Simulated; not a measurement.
# The band structure of PbS

PbS (space group Fm3̄m, No. 225), a = 5.846 Å. These bands were calculated with the r²SCAN functional (a plane-wave cutoff of 500 eV and 12 × 12 × 12 k-points). Dots are the computed points. Zero is the top of the valence band.

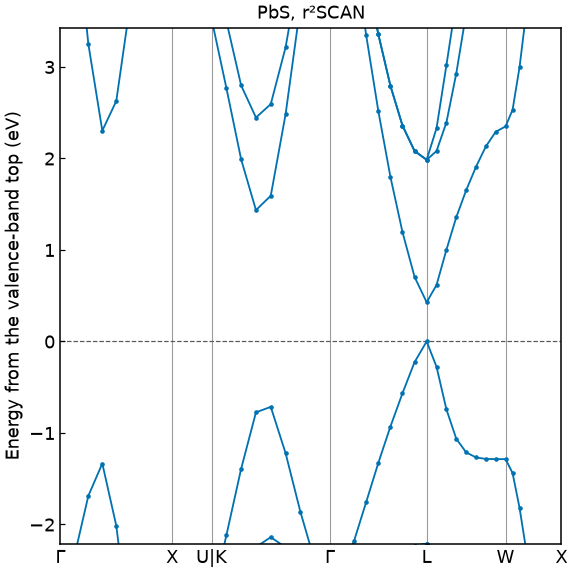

## Questions

1. Where on the path is the highest filled state?
2. Where does the lowest empty state lie?
3. Is the gap on this path direct, and how large is it?

## Answers

1. At L.
2. At L.
3. Direct, 0.43 eV.

No spin–orbit coupling is included, which for Pb changes the bands noticeably.

What the underlying runs cost (r2SCAN, PbS, 2 atoms, k-mesh 12×12×12, cutoff 500 eV), all on 2 threads of Arm Neoverse V2, shared host:

| run | dense mesh | wall time |
| --- | --- | --- |
| SCF | – | 15 s |
| SCF, dense-mesh levels and bands, from a saved state | 14×14×14 | 28 s |
